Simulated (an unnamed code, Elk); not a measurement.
# Polarisability and absorbance of two-dimensional HfTeO (model structure)

Wanted: the polarisability per area and the absorbance of a HfTeO (model structure) sheet. The cell was made here by substitution or stacking, whether or not such a phase is known. The cell is first relaxed with the unnamed code.

Main program and level: Elk 11.2.3 (patched build); DFT, PBE, all-electron APW+lo, Dirac cores, scalar-relativistic bands, independent-particle optical response without local fields.

### Step 1. The structure

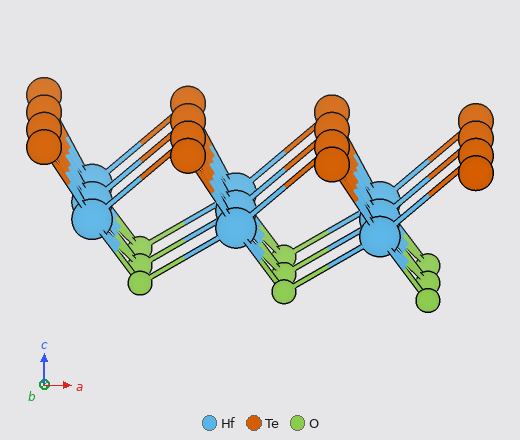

Start, viewed nearly edge on; hafnium blue, tellurium orange, oxygen green. 3×3×1 cells are drawn. Bonds to atoms that aren't drawn are left out. Some periodic images of atoms are drawn too.

The cell holds 3 atoms: 1 Hf, 1 Te and 1 O. Its edges and angles: a = 3.495 Å, b = 3.495 Å, c = 29.552 Å, α = 90.0°, β = 90.0°, γ = 120.0°. All S replaced by O in a single layer of HfTeS. Vacuum lies along c. The height across the vacuum is the one that the program set for its solve, not the one typed.

### Step 2. Relaxation

Spectra hang on bond lengths, so the cell is first brought to its minimum.

This step: DFT, PBE, plane-wave PAW, default files, scalar-relativistic, relaxation (unnamed code).

input.yaml reads:

```yaml
crystal:
  lattice:
    - [3.4949997659, 2.9e-09, 0.0]
    - [-1.7474998855, 3.0267585821, 0.0]
    - [0.0, 0.0, 19.13981469]
  atoms:
    - { symbol: Hf, position: [0.3333333333, 0.6666666667, 0.48583828] }
    - { symbol: Te, position: [0.0, 0.0, 0.57513553] }
    - { symbol: O, position: [0.6666666667, 0.3333333333, 0.42486447] }
  periodic: [true, true, false]
kpoints:
  mp_grid: { grid: [7, 7, 1] }
scf:
  occupations: { method: fermi_dirac, width: 0.05 }
hamiltonian:
  xc: pbe
output:
  forces: true
  stress: true
relax:
  f_tol: 0.02
  max_steps: 50
  cell: {}
```

Run with:

```
$ dft run input.yaml --threads 4 --pin off --max-ram 8192MiB --backend cpu --events-out ev --progress --plain --runs-dir out
```

Numbers of over 12 decimals in the logs are rounded to 6 here.

The program printed:

```text
Warning: crystal.periodic: the lattice vector that does not repeat stood 0.000° off the slab's normal, 19.140 Å along it as the deck builds it. The run solves the slab on a vector along the normal, 29.552 Å long, with every atom where it was (on the deck's vector they left 16.26 Å outside them, and the widest stretch free of ions among them is 1.71 Å). A fractional position that the run reports is one of the run's ce [...]
crystal.periodic: the lattice vector that does not repeat stood 0.000° off the slab's normal, 19.140 Å along it as the deck builds it. The run solves the slab on a vector along the normal, 29.552 Å long, with every atom where it was (on the deck's vector they left 16.26 Å outside them, and the widest stretch free of ions among them is 1.71 Å). A fractional position that the run reports is one of the run's cell, which [...]
Engine: dft, aarch64-unknown-linux-gnu
Pseudopotentials: kind: paw
Pseudopotential: Hf, paw, valence charge 26, recommended cutoff 420 eV (normal), Hf.paw
Pseudopotential: Te, paw, valence charge 16, recommended cutoff 420 eV (normal), Te.paw
Pseudopotential: O, paw, valence charge 6, recommended cutoff 420 eV (normal), O.paw
Functional definition: PBE
  parameter kappa = 0.804
  parameter beta = 0.066725
  exchange = pbe_x(kappa = kappa, mu = beta*pi^2/3)
  correlation = pbe_c(beta = beta)
Crystal: 3 atoms, lattice volume = 312.620 Å³
Basis set: ecut = 420 eV, 6093 PW (Γ), exchange–correlation on 48×48×400 points (8 copies of the dense FFT grid, shifted against one another)
Bands: 29, of which v1, the nominal top of the filled ones, is band 24 counted from 1 (23 counted from 0)
Symmetry: 6 space group operations
Space group: P3m1 (ITA 156), of the structure as read, at distance tolerance 6.8e-5 Å
k-points: 8 of 49 (time reversal used)
Non-local potential: Hf, projectors of the file, l = 0: 3, l = 1: 2, l = 2: 2, l = 3: 3
Non-local potential: Te, projectors of the file, l = 0: 2, l = 1: 2, l = 2: 2, l = 3: 2
Non-local potential: O, projectors of the file, l = 0: 2, l = 1: 2, l = 2: 1
PAW form: soft (Blöchl's): semilocal exchange-correlation on the pseudo side does not see the compensation charge
PAW one-centre angular grid: Hf, 590 points (default); XC on 64 Gauss nodes
PAW one-centre angular grid: Te, 590 points (default); XC on 64 Gauss nodes
PAW one-centre angular grid: O, 110 points (default); XC on 64 Gauss nodes
Initial density: superposition of atomic densities (neutral atoms: chi_scale 0, normalization atom), corrected by the library's trained network
Initial wavefunctions: pseudopotential atomic-orbital guess
Functional: x = pbe(κ = 0.804, μ = 0.219515), c = pbe(β = 0.066725)
SCF iter   1: F=—  HF=-23270.375709 eV  |F-HF|=—  |Δ(HF+E_count)|=         —  Δρ=4.33e-3  dr2=2.82e-1  ethr=1.77e-3  ⟨swp⟩=13.0  Hψ=1567  notcnv=0
preconditioner: auto → LDOS  [insulator: Δε(μ)=0.351 eV  Ē_g=12.314 eV  σ=0.050 eV  W_gap=0.93  n_scr=18 (ndim 8)  ℏωp=11.5 eV  f_vac=0.789  D(μ)=0.16/eV (n_scr^D=2)  ε∞_Penn≈1.9  β→1.0]
SCF iter   2: F=—  HF=-23270.487387 eV  |F-HF|=—  |Δ(HF+E_count)|=   1.12e-1  Δρ=9.11e-3  dr2=1.37e0  ethr=5.87e-4  ⟨swp⟩=5.2  Hψ=534  notcnv=0  defer=1  recentre
SCF iter   3: F=—  HF=-23270.351564 eV  |F-HF|=—  |Δ(HF+E_count)|=   1.36e-1  Δρ=1.26e-3  dr2=2.68e-2  ethr=5.87e-4  ⟨swp⟩=5.4  Hψ=494  notcnv=0  defer=1
SCF iter   4: F=—  HF=-23270.349638 eV  |F-HF|=—  |Δ(HF+E_count)|=   1.93e-3  Δρ=5.17e-4  dr2=1.08e-3  ethr=5.58e-5  ⟨swp⟩=3.2  Hψ=463  notcnv=0  defer=1
SCF iter   5: F=—  HF=-23270.349699 eV  |F-HF|=—  |Δ(HF+E_count)|=   6.15e-5  Δρ=2.63e-4  dr2=2.25e-4  ethr=2.25e-6  ⟨swp⟩=3.1  Hψ=503  notcnv=0  defer=1
SCF iter   6: F=—  HF=-23270.349784 eV  |F-HF|=—  |Δ(HF+E_count)|=   8.45e-5  Δρ=2.94e-4  dr2=4.17e-4  ethr=4.68e-7  ⟨swp⟩=3.1  Hψ=522  notcnv=0  defer=1
SCF iter   7: F=—  HF=-23270.349701 eV  |F-HF|=—  |Δ(HF+E_count)|=   8.30e-5  Δρ=1.57e-4  dr2=1.05e-4  ethr=4.68e-7  ⟨swp⟩=2.4  Hψ=423  notcnv=0  defer=1
SCF iter   8: F=—  HF=-23270.349674 eV  |F-HF|=—  |Δ(HF+E_count)|=   2.65e-5  Δρ=5.98e-5  dr2=1.60e-5  ethr=2.20e-7  ⟨swp⟩=2.2  Hψ=427  notcnv=0  defer=1
SCF iter   9: F=—  HF=-23270.349658 eV  |F-HF|=—  |Δ(HF+E_count)|=   1.66e-5  Δρ=5.11e-6  dr2=7.19e-8  ethr=2.08e-10  ⟨swp⟩=8.0  Hψ=1596  notcnv=0
SCF iter  10: F=-23270.349658 eV  HF=-23270.349658 eV  |F-HF|=2.06e-8  |Δ(HF+E_count)|=   2.32e-8  Δρ=1.86e-6  dr2=6.50e-9  ethr=1.50e-10  ⟨swp⟩=3.5  Hψ=963  notcnv=0
SCF 1 converged in 10 iterations: F = -23270.349658 eV  dr2 = 6.50e-9
  greatest PAW one-centre occupation: 0.998 electrons in one spin orbital (limit 2), on the Hf atom at site 0 (counted from 0), in its partial waves of l = 0
relax step   1: F+E_penalty+E_count = -23270.34965775 eV  Δ(F+E_penalty+E_count) = +0.000e0 eV  max|allowed force component| = 7.570e0 eV/Å  Δτ_max = 0.0000 Å  P = +5.151 N/m  Ω = 312.620 Å³  fix = [c, alpha, beta]  reactions: c +0.000 N/m  (10 SCF iters, dr2 threshold 1.00e-7 eV, accepted)
Crystal: 3 atoms, lattice volume = 314.576 Å³
Basis set: ecut = 420 eV, 6141 PW (Γ), exchange–correlation on 48×48×400 points (8 copies of the dense FFT grid, shifted against one another)
Initial density: handed on by an earlier stage of this run
Initial wavefunctions: those handed on with the density
iter 1 solved again at ethr=1.87e-3 eV; its pass at ethr=3.10e-3 eV (dr2=8.98e-1 eV) is discarded
SCF iter   1: F=—  HF=-23271.743395 eV  |F-HF|=—  |Δ(HF+E_count)|=         —  Δρ=7.66e-3  dr2=8.98e-1  ethr=1.87e-3  ⟨swp⟩=2.0  Hψ=1591  notcnv=0
preconditioner: auto → LDOS  [insulator: Δε(μ)=0.758 eV  Ē_g=12.530 eV  σ=0.050 eV  W_gap=0.77  n_scr=18 (ndim 8)  ℏωp=11.5 eV  f_vac=0.782  D(μ)=1.30/eV (n_scr^D=8)  ε∞_Penn≈1.8  β→1.0]
SCF iter   2: F=—  HF=-23271.659099 eV  |F-HF|=—  |Δ(HF+E_count)|=   8.43e-2  Δρ=6.58e-3  dr2=3.75e-1  ethr=1.87e-3  ⟨swp⟩=4.6  Hψ=665  notcnv=0
SCF iter   3: F=—  HF=-23271.613750 eV  |F-HF|=—  |Δ(HF+E_count)|=   4.53e-2  Δρ=1.22e-3  dr2=5.55e-2  ethr=7.80e-4  ⟨swp⟩=4.4  Hψ=571  notcnv=0
SCF iter   4: F=—  HF=-23271.612307 eV  |F-HF|=—  |Δ(HF+E_count)|=   1.44e-3  Δρ=8.86e-4  dr2=2.66e-3  ethr=1.16e-4  ⟨swp⟩=3.6  Hψ=378  notcnv=0
SCF iter   5: F=—  HF=-23271.612280 eV  |F-HF|=—  |Δ(HF+E_count)|=   2.67e-5  Δρ=3.20e-4  dr2=3.31e-4  ethr=5.54e-6  ⟨swp⟩=3.0  Hψ=504  notcnv=0
SCF iter   6: F=—  HF=-23271.612482 eV  |F-HF|=—  |Δ(HF+E_count)|=   2.01e-4  Δρ=1.34e-4  dr2=6.67e-5  ethr=6.89e-7  ⟨swp⟩=3.0  Hψ=490  notcnv=0
SCF iter   7: F=—  HF=-23271.612448 eV  |F-HF|=—  |Δ(HF+E_count)|=   3.40e-5  Δρ=3.63e-5  dr2=2.57e-6  ethr=1.39e-7  ⟨swp⟩=2.9  Hψ=458  notcnv=0
[...]
Crystal: 3 atoms, lattice volume = 320.191 Å³
Basis set: ecut = 420 eV, 6225 PW (Γ), exchange–correlation on 48×48×400 points (8 copies of the dense FFT grid, shifted against one another)
iter 1 solved again at ethr=2.66e-4 eV; its pass at ethr=3.10e-3 eV (dr2=1.27e-1 eV) is discarded
SCF iter   1: F=—  HF=-23271.718458 eV  |F-HF|=—  |Δ(HF+E_count)|=         —  Δρ=3.48e-3  dr2=1.27e-1  ethr=2.66e-4  ⟨swp⟩=2.2  Hψ=1681  notcnv=0
preconditioner: auto → LDOS  [insulator: Δε(μ)=0.812 eV  Ē_g=12.586 eV  σ=0.050 eV  W_gap=0.80  n_scr=18 (ndim 8)  ℏωp=11.4 eV  f_vac=0.788  D(μ)=1.48/eV (n_scr^D=8)  ε∞_Penn≈1.8  β→1.0]
SCF iter   2: F=—  HF=-23271.685829 eV  |F-HF|=—  |Δ(HF+E_count)|=   3.26e-2  Δρ=2.55e-3  dr2=1.91e-2  ethr=2.65e-4  ⟨swp⟩=5.0  Hψ=602  notcnv=0  defer=1
SCF iter   3: F=—  HF=-23271.684189 eV  |F-HF|=—  |Δ(HF+E_count)|=   1.64e-3  Δρ=5.89e-4  dr2=2.52e-3  ethr=3.97e-5  ⟨swp⟩=3.1  Hψ=466  notcnv=0
SCF iter   4: F=—  HF=-23271.684165 eV  |F-HF|=—  |Δ(HF+E_count)|=   2.41e-5  Δρ=1.96e-4  dr2=1.63e-4  ethr=5.26e-6  ⟨swp⟩=2.8  Hψ=467  notcnv=0
SCF iter   5: F=—  HF=-23271.684171 eV  |F-HF|=—  |Δ(HF+E_count)|=   5.57e-6  Δρ=6.10e-5  dr2=1.97e-5  ethr=3.41e-7  ⟨swp⟩=3.8  Hψ=584  notcnv=0
SCF iter   6: F=—  HF=-23271.684171 eV  |F-HF|=—  |Δ(HF+E_count)|=   2.45e-7  Δρ=2.46e-5  dr2=4.93e-6  ethr=4.11e-8  ⟨swp⟩=2.9  Hψ=501  notcnv=0
SCF iter   7: F=-23271.684171 eV  HF=-23271.684170 eV  |F-HF|=1.49e-6  |Δ(HF+E_count)|=   1.30e-6  Δρ=7.96e-6  dr2=1.30e-7  ethr=6.25e-10  ⟨swp⟩=6.0  Hψ=1474  notcnv=0
SCF 3 converged in 7 iterations: F = -23271.684171 eV  dr2 = 1.30e-7
relax step   3: F+E_penalty+E_count = -23271.68417111 eV  Δ(F+E_penalty+E_count) = -7.172e-2 eV  max|allowed force component| = 2.000e-1 eV/Å  Δτ_max = 0.1026 Å  P = +0.270 N/m  Ω = 320.191 Å³  energy of the carried Pulay correction = -2.134e-3 eV  fix = [c, alpha, beta]  reactions: c +0.000 N/m  (7 SCF iters, dr2 threshold 3.00e-7 eV, accepted)
[...]
relax step   4: F+E_penalty+E_count = -23271.68605617 eV  Δ(F+E_penalty+E_count) = -1.885e-3 eV  max|allowed force component| = 3.528e-2 eV/Å  Δτ_max = 0.0117 Å  P = +0.127 N/m  Ω = 319.790 Å³  energy of the carried Pulay correction = -2.022e-3 eV  fix = [c, alpha, beta]  reactions: c +0.000 N/m  (5 SCF iters, dr2 threshold 3.00e-7 eV, accepted)
[...]
relax step   5: F+E_penalty+E_count = -23271.68604887 eV  Δ(F+E_penalty+E_count) = +7.300e-6 eV  max|allowed force component| = 5.509e-3 eV/Å  Δτ_max = 0.0015 Å  P = +0.006 N/m  Ω = 320.135 Å³  energy of the carried Pulay correction = -2.118e-3 eV  fix = [c, alpha, beta]  reactions: c +0.000 N/m  (4 SCF iters, dr2 threshold 7.78e-8 eV, accepted)
[...]
relax step   6: F+E_penalty+E_count = -23271.68867109 eV  Δ(F+E_penalty+E_count) = -2.622e-3 eV  max|allowed force component| = 5.636e-3 eV/Å  Δτ_max = 0.0000 Å  P = +0.058 N/m  Ω = 320.135 Å³  fix = [c, alpha, beta]  reactions: c +0.000 N/m  stress off target by 5.85e-2 N/m on what of the cell is left free  SCF on the basis re-selected at this cell (its energy is not comparable with the rows above)  (7 SCF iters)
[...]
relax step   7: F+E_penalty+E_count = -23271.68861009 eV  Δ(F+E_penalty+E_count) = +6.100e-5 eV  max|allowed force component| = 1.804e-3 eV/Å  Δτ_max = 0.0008 Å  P = +0.001 N/m  Ω = 320.408 Å³  energy of the carried Pulay correction = -8.064e-5 eV  fix = [c, alpha, beta]  reactions: c +0.000 N/m  (5 SCF iters, dr2 threshold 5.15e-9 eV, accepted)
iter 1 solved again at ethr=9.54e-7 eV; its pass at ethr=3.10e-3 eV (dr2=4.58e-4 eV) is discarded
SCF iter   1: F=—  HF=-23271.688404 eV  |F-HF|=—  |Δ(HF+E_count)|=         —  Δρ=1.94e-5  dr2=3.20e-8  ethr=9.54e-7  ⟨swp⟩=5.2  Hψ=2318  notcnv=0
eigensolver tolerance schedule: the retry pair's looser diagonalisation over-reported the residual by 14293.96 of it (diagonalisation noise at an unbounded share of the residual, at the tolerance the schedule requests for it); recorded, not acted on — ethr = c·dr2/N_el stays at c = 1.0e-1
preconditioner: auto → LDOS  [insulator: Δε(μ)=0.724 eV  Ē_g=12.513 eV  σ=0.050 eV  W_gap=0.87  n_scr=18 (ndim 8)  ℏωp=11.4 eV  f_vac=0.788  D(μ)=1.49/eV (n_scr^D=8)  ε∞_Penn≈1.8  β→1.0]
SCF iter   2: F=—  HF=-23271.688704 eV  |F-HF|=—  |Δ(HF+E_count)|=   3.00e-4  Δρ=2.91e-6  dr2=3.17e-8  ethr=6.67e-11  ⟨swp⟩=6.9  Hψ=1036  notcnv=0
SCF iter   3: F=—  HF=-23271.688704 eV  |F-HF|=—  |Δ(HF+E_count)|=   1.23e-8  Δρ=8.93e-7  dr2=4.99e-9  ethr=6.61e-11  ⟨swp⟩=2.1  Hψ=436  notcnv=0
SCF iter   4: F=—  HF=-23271.688704 eV  |F-HF|=—  |Δ(HF+E_count)|=   9.87e-8  Δρ=2.70e-7  dr2=2.08e-10  ethr=1.04e-11  ⟨swp⟩=3.1  Hψ=564  notcnv=0
SCF iter   5: F=—  HF=-23271.688704 eV  |F-HF|=—  |Δ(HF+E_count)|=   1.01e-7  Δρ=1.41e-7  dr2=9.28e-11  ethr=1.00e-12  ⟨swp⟩=3.6  Hψ=543  notcnv=0
SCF iter   6: F=-23271.688704 eV  HF=-23271.688704 eV  |F-HF|=1.23e-8  |Δ(HF+E_count)|=   6.84e-9  Δρ=3.51e-8  dr2=4.64e-12  ethr=1.00e-12  ⟨swp⟩=8.8  Hψ=1653  notcnv=0
SCF 8 converged in 6 iterations: F = -23271.688704 eV  dr2 = 4.64e-12
relax step   8: F+E_penalty+E_count = -23271.68870408 eV  Δ(F+E_penalty+E_count) = -9.400e-5 eV  max|allowed force component| = 1.795e-3 eV/Å  Δτ_max = 0.0000 Å  P = +0.002 N/m  Ω = 320.408 Å³  fix = [c, alpha, beta]  reactions: c +0.000 N/m  stress off target by 2.09e-3 N/m on what of the cell is left free  SCF on the basis re-selected at this cell (its energy is not comparable with the rows above)  (6 SCF iters)
basis re-selected at this cell: Δ(F+E_penalty+E_count) = -9.400e-5 eV, ΔP = +0.001 N/m vs the last step (what re-selecting the basis moved, of the pressure what is left beyond the Pulay correction that the steps carried, after the strain that the cell walked since its last selection, with what the two solves' SCF thresholds leave and, on support functions, any second-order correction that the steps lacked; it is no m [...]
SCF converged after 6 iterations
Free energy (F): -23271.688704 eV
Harris-Foulkes:  -23271.688704 eV  (|F-HF|=1.23e-8)
Internal energy: -23271.674077 eV  (E = F + TS)
E sigma→0 (E₀):  -23271.681390 eV
Entropy (-TS):   -0.014627 eV (-4.876 meV/atom)
Fermi energy:    -3.058356 eV
--- Per-component energies (eV) ---
  E_band       = -1159.595452
  E_kinetic    = 776.122134
  E_local      = -123938.463060  (includes V_loc(G=0)·N_el)
  E_nonlocal   = -1506.304946
  E_hartree    = 61481.154110
  E_xc         = -497.641379
  E_vxc        = -463.877584  (∫ρ·V_xc dr)
  E_paw        = -11746.618315  (= ΣΔE_a)
  E_vpaw       = 1010.617605  (= ΣTr[D̂ρ^β])
  E_aug_tail   = 0.002247  (compensation charges beyond the density's cutoff)
  E_ewald      = 52160.075132
  E_smearing   = -0.014627  (= −TS)
  E_closure    = -0.000000  (closes the sum)
  Σ components = -23271.688704   (vs F -23271.688704, Δ=0.00e0)
--- Forces (eV/Å), atoms counted from 1 ---
  atom   1  Hf     0.00000000     0.00000000    -0.00179415
  atom   2  Te    -0.00000000     0.00000000     0.00013065
  atom   3  O      0.00000000    -0.00000000     0.00166471
  max |Σ_I F_I| component: 1.22e-6 eV/Å
--- 2D stress c σ (N/m, compression-positive) ---
        0.002086       0.000000      -0.000000
       -0.000000       0.002086      -0.000000
       -0.000000      -0.000000       0.000000
  P = ½ c Tr σ = 0.0021 N/m
--- Relaxed structure (6 steps of the walk, 6 accepted, 2 SCFs on fresh bases) ---
  F+E_penalty+E_count = -23271.68870408 eV   max|allowed force component| = 1.795e-3 eV/Å   (the final SCF, on the basis selected at the relaxed cell)
  cell:  # Å, volume = 320.4079 Å³
    - [3.538266, 2.958419103535654e-9, 0]
    - [-1.769133, 3.064228, 0]
    - [0, 0, 29.552320]
  atoms:
    - { symbol: Hf, position: [0.333333, 0.666667, 0.306454] }
    - { symbol: Te, position: [0, 0, 0.374589] }
    - { symbol: O, position: [0.666667, 0.333333, 0.281274] }
```

Wall time 16 s (4 threads of Arm Neoverse V1, shared host); peak memory 0.6 GiB; 56 s of CPU time.

With the open boundary the program solves in a cell lengthened to 29.6 Å along the normal; volumes below are of that cell.

The steps of the relaxation:

```tsv
step	energy less that of the first step (eV)	largest force component (eV/Å)	volume (Å³)
1	0.0000	7.5703	312.62
2	-1.2628	1.1295	314.58
3	-1.3345	0.2000	320.19
4	-1.3364	0.0353	319.79
5	-1.3364	0.0055	320.13
6*	-1.3390	0.0056	320.13
7	-1.3390	0.0018	320.41
8*	-1.3390	0.0018	320.41
```

Relaxation steps marked * repeat the geometry before them on a plane-wave basis chosen anew for their cell, so energy and pressure can jump there.

Forces are held to the 6 operations that the run works with; a distortion that breaks them can't arise in this run.

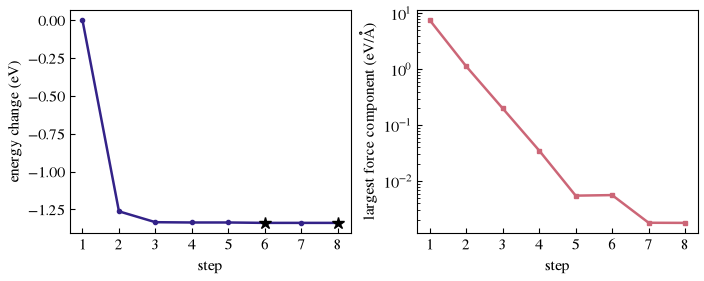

Energy and largest force along the relaxation. Stars mark steps on a basis chosen anew.

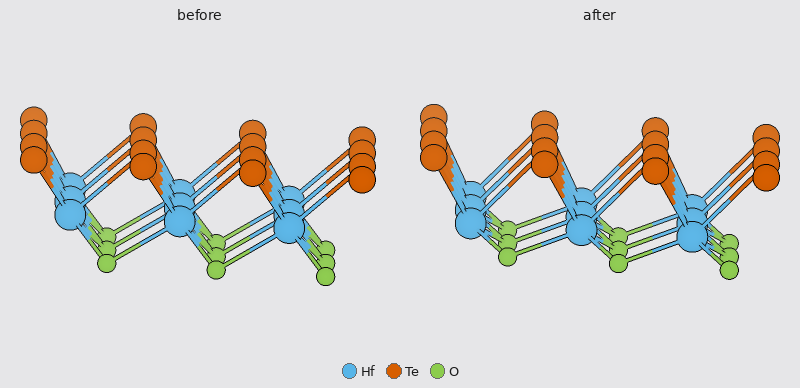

Before and after, at one scale. Bonds to atoms that aren't drawn are left out.

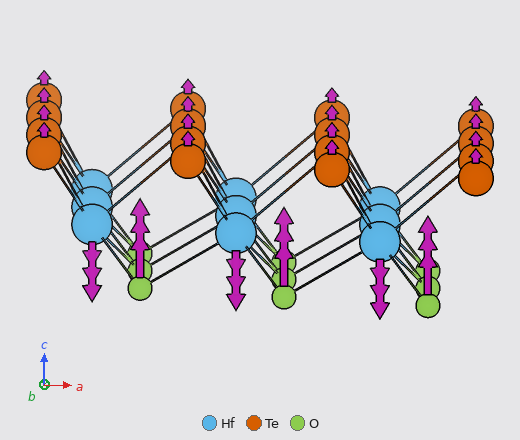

Displacements in the relaxation, exaggerated, measured against the changing cell; the longest in the cell stands for 0.24 Å. Bonds to atoms that aren't drawn are left out. 3×3×1 cells are drawn. Some periodic images of atoms are drawn too.

```tsv
cell as run	before	after	change
a (Å)	3.495	3.538	+1.2 %
b (Å)	3.495	3.538	+1.2 %
```

The atoms that moved most (Å, along periodic axes as changes of fractional coordinates times the final cell, across vacuum about the mean position):

```tsv
atom	dx	dy	dz	length
Hf1	0.000	0.000	-0.242	0.242
O3	0.000	0.000	0.180	0.180
Te2	0.000	0.000	0.062	0.062
```

Final coordinates:

```
Hf Te O
1.0
     3.53827    0.00000    0.00000
    -1.76913    3.06423    0.00000
     0.00000    0.00000   29.55232
Hf Te O
1 1 1
Direct
  0.33333 0.66667 0.30645
  0.00000 0.00000 0.37459
  0.66667 0.33333 0.28127
```

The relaxation ends with a largest force component of 0.0018 eV/Å.

(Continued in part 2 of 2.)

[Machine, clock and banner lines and Python warnings are left out of the logs.]

[Logs are printed without paths, hosts, clocks, repeated set-up lines and the standing remarks that a program may print on its own settings, such as how far it seeks lower states.]

[Hosts, paths, dates, database ids (printed as entryN), source tags and the programs' standing remarks are cut or masked in the printed files.]
